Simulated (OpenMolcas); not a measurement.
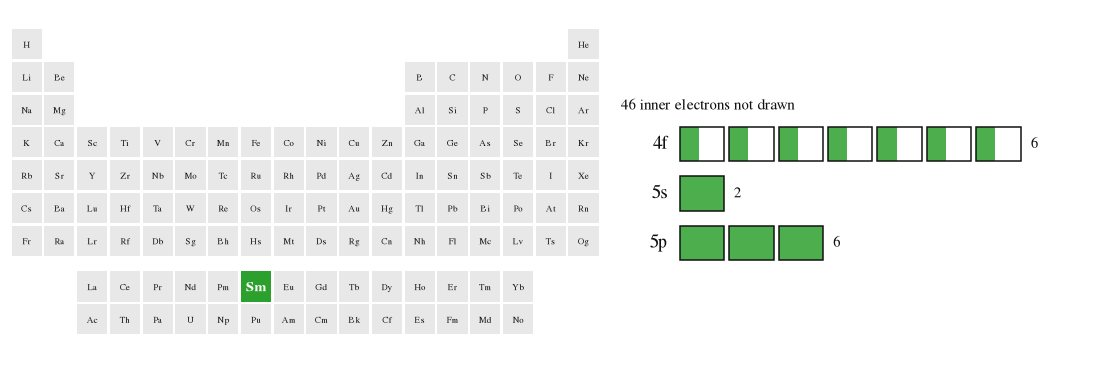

Left, the place of samarium in the periodic table; right, the outer shells of the leading configuration of the lowest level: a box for each of the 2l + 1 orbitals, shaded by the share of the shell that is filled, with the electron count at the right.

Multiconfigurational calculation for Sm²⁺ (part 1 of 2)

Sm²⁺, among 8 point charges of −1 e at 2.44 Å, cube (Oh), whose field is part of the energies. Computed at this level: state-averaged CASSCF, active space 6 electrons in the shell 4f, basis ANO-RCC-VDZP, DKH2 scalar Hamiltonian, spin-orbit coupling by RASSI with atomic mean-field integrals (OpenMolcas).

**Log (extracts)**
```
--- SEWARD ---
Basis set label: SM.ANO-RCC...7S6P4D2F1G.

      Electronic valence basis set:
      ------------------
      Associated Effective Charge  62.000000 au
      Associated Actual Charge     62.000000 au
      Nuclear Model: Point charge

      Shell  nPrim  nBasis  Cartesian Spherical Contaminant
         s      25       7        X
         p      22       6        X
         d      15       4                 X
         f      11       2                 X
         g       4       1                 X
                  Relativistic Douglas-Kroll-Hess integrals:
                    - DKH order of Hamiltonian: 2
                    - DKH order of Properties : 0
                  Atomic mean-field integrals
--- RASSCF ---
Wave function specifications:
      -----------------------------

      Number of closed shell electrons          54
      Number of electrons in active shells       6
      Max number of holes in RAS1 space          0
      Max nr of electrons in RAS3 space          0
      Number of inactive orbitals               27
      Number of active orbitals                  7
      Number of secondary orbitals              34
      Spin quantum number                      3.0
      State symmetry                             1
Orbital specifications:
      -----------------------

      Symmetry species                           1   2
                                                ag  au
      Frozen orbitals                            0   0
      Inactive orbitals                         15  12
      Active orbitals                            0   7
      RAS1 orbitals                              0   0
      RAS2 orbitals                              0   7
      RAS3 orbitals                              0   0
      Secondary orbitals                        21  13
      Deleted orbitals                           0   0
      Number of basis functions                 36  32
      Number of CSFs                             7
      Number of root(s) required                 7
      Iter CI   SX   CI       RASSCF       Energy    max ROT     max BLB   max BLB  Level Ln srch  Step   QN
          iter iter root      energy       change     param      element    value   shift minimum  type update
 Nr of preliminary CI iterations:   1
      Total energies have been shifted. Add               -10000.00 au
        1   1    8    0  -421.34305401    0.00E+00  -2.50E-02   14  27 1  5.49E-02*  0.59   0.00    SX    NO
        2   1    8    0  -421.34789825   -4.84E-03*  1.53E-02    7  23 2  3.74E-02*  0.50   0.00    SX    NO
        3   1    8    0  -421.34941324   -1.51E-03* -1.01E-02   14  27 1  2.30E-02*  0.56   0.00    SX    NO
        4   1    8    0  -421.35009593   -6.83E-04*  6.37E-03    8  24 2  1.55E-02*  0.52   0.00    SX    NO
        5   1    8    0  -421.35036232   -2.66E-04* -2.55E-03   14  27 1  1.01E-02*  0.55   0.60    QN   YES
        6   1    7    0  -421.35057252   -2.10E-04*  1.76E-04   11  24 2  3.54E-04*  0.54   1.03    QN   YES
        7   1    6    0  -421.35057309   -5.70E-07*  7.89E-05   12  22 2  1.97E-04*  0.54   1.45    LS   YES
        8   1    6    0  -421.35057315   -6.04E-08*  4.36E-05   12  22 2  1.38E-04*  0.54   1.00    QN   YES
        9   1    5    0  -421.35057320   -4.48E-08*  1.12E-05   11  21 2  2.85E-05   0.54   1.24    QN   YES
       10   1    4    0  -421.35057320   -1.82E-09   9.00E-07   15  16 1 -2.71E-06   0.54   1.01    QN   YES
      Convergence after 10 iterations
       11   1    4    0  -421.35057320    1.09E-11   9.00E-07   15  16 1 -8.70E-07   0.54   1.01    QN   YES
      Natural orbitals and occupation numbers for root  1
      sym 2:   1.000000   0.000000   1.000000   1.000000   1.000000   1.000000   1.000000
      Natural orbitals and occupation numbers for root  2
      sym 2:   1.000000   1.000000   1.000000   1.000000   1.000000  -0.000000   1.000000
      Natural orbitals and occupation numbers for root  3
      sym 2:   1.000000   1.000000   1.000000   1.000000   0.000000   1.000000   1.000000
::    RASSCF root number  1 Total energy: -10421.35234329
::    RASSCF root number  2 Total energy: -10421.35058527
::    RASSCF root number  3 Total energy: -10421.35058527
::    RASSCF root number  4 Total energy: -10421.35058527
::    RASSCF root number  5 Total energy: -10421.34997110
::    RASSCF root number  6 Total energy: -10421.34997110
::    RASSCF root number  7 Total energy: -10421.34997110
--- RASSCF ---
Wave function specifications:
      -----------------------------

      Number of closed shell electrons          54
      Number of electrons in active shells       6
      Max number of holes in RAS1 space          0
      Max nr of electrons in RAS3 space          0
      Number of inactive orbitals               27
      Number of active orbitals                  7
      Number of secondary orbitals              34
      Spin quantum number                      2.0
      State symmetry                             1
Orbital specifications:
      -----------------------

      Symmetry species                           1   2
                                                ag  au
      Frozen orbitals                            0   0
      Inactive orbitals                         15  12
      Active orbitals                            0   7
      RAS1 orbitals                              0   0
      RAS2 orbitals                              0   7
      RAS3 orbitals                              0   0
      Secondary orbitals                        21  13
      Deleted orbitals                           0   0
      Number of basis functions                 36  32
      Number of CSFs                           140
      Number of root(s) required               140
      Iter CI   SX   CI       RASSCF       Energy    max ROT     max BLB   max BLB  Level Ln srch  Step   QN
          iter iter root      energy       change     param      element    value   shift minimum  type update
 Nr of preliminary CI iterations:   1
        1   1    0    0-10421.15039316    0.00E+00   0.00E+00   16  29 2 -1.79E-02*  0.00   0.00    SX    NO
      Natural orbitals and occupation numbers for root  1
      sym 2:   0.951683   0.788992   0.810700   0.818655   0.833877   0.844929   0.951165
      Natural orbitals and occupation numbers for root  2
      sym 2:   0.786277   0.881538   0.925345   0.928884   0.788992   0.900920   0.788043
      Natural orbitals and occupation numbers for root  3
      sym 2:   0.926678   0.856410   0.786519   0.775851   0.823333   0.916372   0.914837
::    RASSCF root number  1 Total energy: -10421.25219795
::    RASSCF root number  2 Total energy: -10421.25219795
::    RASSCF root number  3 Total energy: -10421.25178978
::    RASSCF root number  4 Total energy: -10421.25178978
::    RASSCF root number  5 Total energy: -10421.25178978
::    RASSCF root number  6 Total energy: -10421.23861047
::    RASSCF root number  7 Total energy: -10421.23860685
::    RASSCF root number  8 Total energy: -10421.23860685
::    RASSCF root number  9 Total energy: -10421.23860685
::    RASSCF root number 10 Total energy: -10421.23860517
::    RASSCF root number 11 Total energy: -10421.23860517
::    RASSCF root number 12 Total energy: -10421.23717753
::    RASSCF root number 13 Total energy: -10421.23717753
::    RASSCF root number 14 Total energy: -10421.23717753
::    RASSCF root number 15 Total energy: -10421.23702090
::    RASSCF root number 16 Total energy: -10421.23702090
::    RASSCF root number 17 Total energy: -10421.23702090
::    RASSCF root number 18 Total energy: -10421.23658633
::    RASSCF root number 19 Total energy: -10421.23658633
::    RASSCF root number 20 Total energy: -10421.23650391
::    RASSCF root number 21 Total energy: -10421.23650391
::    RASSCF root number 22 Total energy: -10421.23650391
::    RASSCF root number 23 Total energy: -10421.23284838
::    RASSCF root number 24 Total energy: -10421.23284838
::    RASSCF root number 25 Total energy: -10421.23284838
::    RASSCF root number 26 Total energy: -10421.23236938
::    RASSCF root number 27 Total energy: -10421.23236938
::    RASSCF root number 28 Total energy: -10421.23203219
::    RASSCF root number 29 Total energy: -10421.23203219
::    RASSCF root number 30 Total energy: -10421.23203219
--- RASSCF ---
Wave function specifications:
      -----------------------------

      Number of closed shell electrons          54
      Number of electrons in active shells       6
      Max number of holes in RAS1 space          0
      Max nr of electrons in RAS3 space          0
      Number of inactive orbitals               27
      Number of active orbitals                  7
      Number of secondary orbitals              34
      Spin quantum number                      1.0
      State symmetry                             1
Orbital specifications:
      -----------------------

      Symmetry species                           1   2
                                                ag  au
      Frozen orbitals                            0   0
      Inactive orbitals                         15  12
      Active orbitals                            0   7
      RAS1 orbitals                              0   0
      RAS2 orbitals                              0   7
      RAS3 orbitals                              0   0
      Secondary orbitals                        21  13
      Deleted orbitals                           0   0
      Number of basis functions                 36  32
      Number of CSFs                           588
      Number of root(s) required               162
      Iter CI   SX   CI       RASSCF       Energy    max ROT     max BLB   max BLB  Level Ln srch  Step   QN
          iter iter root      energy       change     param      element    value   shift minimum  type update
 Nr of preliminary CI iterations:   1
        1   1    0    0-10421.14411477    0.00E+00   0.00E+00   16  29 2 -1.93E-02*  0.00   0.00    SX    NO
      Natural orbitals and occupation numbers for root  1
      sym 2:   0.848290   0.793239   0.889633   0.838191   0.889118   0.889232   0.852296
      Natural orbitals and occupation numbers for root  2
      sym 2:   0.849839   0.793410   0.889635   0.851777   0.889248   0.889456   0.836635
      Natural orbitals and occupation numbers for root  3
      sym 2:   0.839992   0.793117   0.889297   0.846770   0.889070   0.889461   0.852293
::    RASSCF root number  1 Total energy: -10421.16853110
::    RASSCF root number  2 Total energy: -10421.16853110
::    RASSCF root number  3 Total energy: -10421.16853110
::    RASSCF root number  4 Total energy: -10421.16380912
::    RASSCF root number  5 Total energy: -10421.16380912
::    RASSCF root number  6 Total energy: -10421.16380912
::    RASSCF root number  7 Total energy: -10421.16371316
::    RASSCF root number  8 Total energy: -10421.16371316
::    RASSCF root number  9 Total energy: -10421.16369711
::    RASSCF root number 10 Total energy: -10421.16369711
::    RASSCF root number 11 Total energy: -10421.16369711
::    RASSCF root number 12 Total energy: -10421.16368269
::    RASSCF root number 13 Total energy: -10421.16358138
::    RASSCF root number 14 Total energy: -10421.16358138
::    RASSCF root number 15 Total energy: -10421.16358138
::    RASSCF root number 16 Total energy: -10421.16316830
::    RASSCF root number 17 Total energy: -10421.16316830
::    RASSCF root number 18 Total energy: -10421.16316830
::    RASSCF root number 19 Total energy: -10421.16315475
::    RASSCF root number 20 Total energy: -10421.16315475
::    RASSCF root number 21 Total energy: -10421.16281846
::    RASSCF root number 22 Total energy: -10421.16281846
::    RASSCF root number 23 Total energy: -10421.16281846
::    RASSCF root number 24 Total energy: -10421.16280697
::    RASSCF root number 25 Total energy: -10421.16280697
::    RASSCF root number 26 Total energy: -10421.16280697
::    RASSCF root number 27 Total energy: -10421.15999767
::    RASSCF root number 28 Total energy: -10421.15999767
::    RASSCF root number 29 Total energy: -10421.15999767
::    RASSCF root number 30 Total energy: -10421.15992256
--- RASSCF ---
Wave function specifications:
      -----------------------------

      Number of closed shell electrons          54
      Number of electrons in active shells       6
      Max number of holes in RAS1 space          0
      Max nr of electrons in RAS3 space          0
      Number of inactive orbitals               27
      Number of active orbitals                  7
      Number of secondary orbitals              34
      Spin quantum number                      0.0
      State symmetry                             1
Orbital specifications:
      -----------------------

      Symmetry species                           1   2
                                                ag  au
      Frozen orbitals                            0   0
      Inactive orbitals                         15  12
      Active orbitals                            0   7
      RAS1 orbitals                              0   0
      RAS2 orbitals                              0   7
      RAS3 orbitals                              0   0
      Secondary orbitals                        21  13
      Deleted orbitals                           0   0
      Number of basis functions                 36  32
      Number of CSFs                           490
      Number of root(s) required               162
      Iter CI   SX   CI       RASSCF       Energy    max ROT     max BLB   max BLB  Level Ln srch  Step   QN
          iter iter root      energy       change     param      element    value   shift minimum  type update
 Nr of preliminary CI iterations:   1
        1   1    0    0-10421.09696559    0.00E+00   0.00E+00   16  29 2 -2.36E-02*  0.00   0.00    SX    NO
      Natural orbitals and occupation numbers for root  1
      sym 2:   0.844606   0.797399   0.889594   0.844606   0.889594   0.889594   0.844606
      Natural orbitals and occupation numbers for root  2
      sym 2:   0.872148   0.399370   0.994729   0.872148   0.994729   0.994729   0.872148
      Natural orbitals and occupation numbers for root  3
      sym 2:   0.941498   0.183431   1.032995   0.862060   1.010796   0.997699   0.971521
::    RASSCF root number  1 Total energy: -10421.13079536
::    RASSCF root number  2 Total energy: -10421.12744927
::    RASSCF root number  3 Total energy: -10421.12744252
::    RASSCF root number  4 Total energy: -10421.12744252
::    RASSCF root number  5 Total energy: -10421.12744252
::    RASSCF root number  6 Total energy: -10421.12743798
::    RASSCF root number  7 Total energy: -10421.12743798
::    RASSCF root number  8 Total energy: -10421.12743798
::    RASSCF root number  9 Total energy: -10421.12743580
::    RASSCF root number 10 Total energy: -10421.12651744
::    RASSCF root number 11 Total energy: -10421.12651744
::    RASSCF root number 12 Total energy: -10421.12651744
::    RASSCF root number 13 Total energy: -10421.12648893
::    RASSCF root number 14 Total energy: -10421.12648893
::    RASSCF root number 15 Total energy: -10421.12640658
::    RASSCF root number 16 Total energy: -10421.12640658
::    RASSCF root number 17 Total energy: -10421.12640658
::    RASSCF root number 18 Total energy: -10421.12621109
::    RASSCF root number 19 Total energy: -10421.12621109
::    RASSCF root number 20 Total energy: -10421.12621109
::    RASSCF root number 21 Total energy: -10421.12606485
::    RASSCF root number 22 Total energy: -10421.12606485
::    RASSCF root number 23 Total energy: -10421.12604412
::    RASSCF root number 24 Total energy: -10421.12604412
::    RASSCF root number 25 Total energy: -10421.12604412
::    RASSCF root number 26 Total energy: -10421.12601593
::    RASSCF root number 27 Total energy: -10421.12186173
::    RASSCF root number 28 Total energy: -10421.12186173
::    RASSCF root number 29 Total energy: -10421.12186173
::    RASSCF root number 30 Total energy: -10421.12180787
```

(Continued in part 2.) Outcome of the run: converged.

Timing: the OpenMolcas run behind this took 97 s on one thread of Arm Neoverse V1. The command was `OMP_NUM_THREADS=1 MOLCAS_MEM=2252 MOLCAS_PROJECT=a pymolcas a.inp > a.log`. The host was shared with other jobs, which can slow a run.
